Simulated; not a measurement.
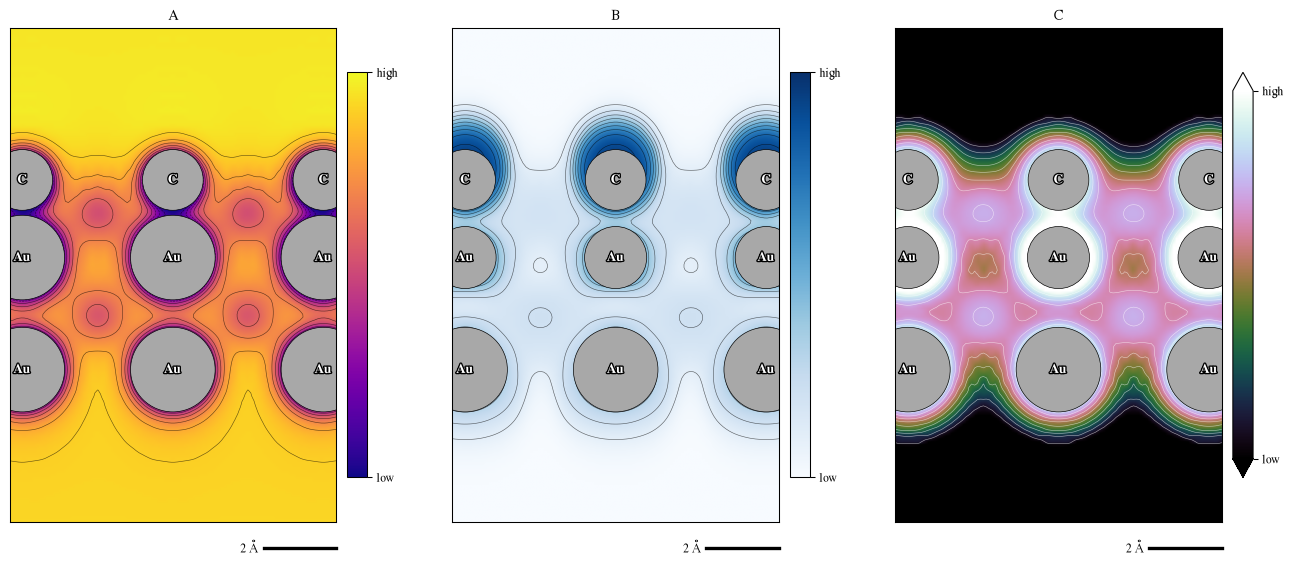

Au4C (slab): 3 fields on the (100) plane of the calculation cell, a cut from vacuum to vacuum, with unlabelled colour scales. Grey discs cover the atomic cores.

Not relaxed (largest force 1.4 eV/Å); the program warned that a starting moment wasn't kept; spin-polarised, but the moments vanished.

Theory: DFT PBE, scalar-relativistic, plane waves, PAW.

Q: The panels show electron localisation function, electrostatic potential energy of an electron and valence pseudo-density in some order. Assign them.

A: Panel A: electrostatic potential energy of an electron (low next to the atoms, rising into the space between them). Panel B: electron localisation function. Panel C: valence pseudo-density. From the grid: Au–C (2.14 Å): ρ at the midpoint is about 0.82 e/Å³, with its minimum of 0.74 e/Å³ about 1.2 Å from Au; the ELF peaks at about 0.80 in the valence shell of C, 0.6 Å from its nucleus, and is about 0.40 at the midpoint.

The PBE single point behind this (5 atoms in its input) needed 1.7 min of wall time on one thread of Arm Neoverse V2, with a peak memory of 0.65 GiB. The host was shared with other jobs. The program was a development build.
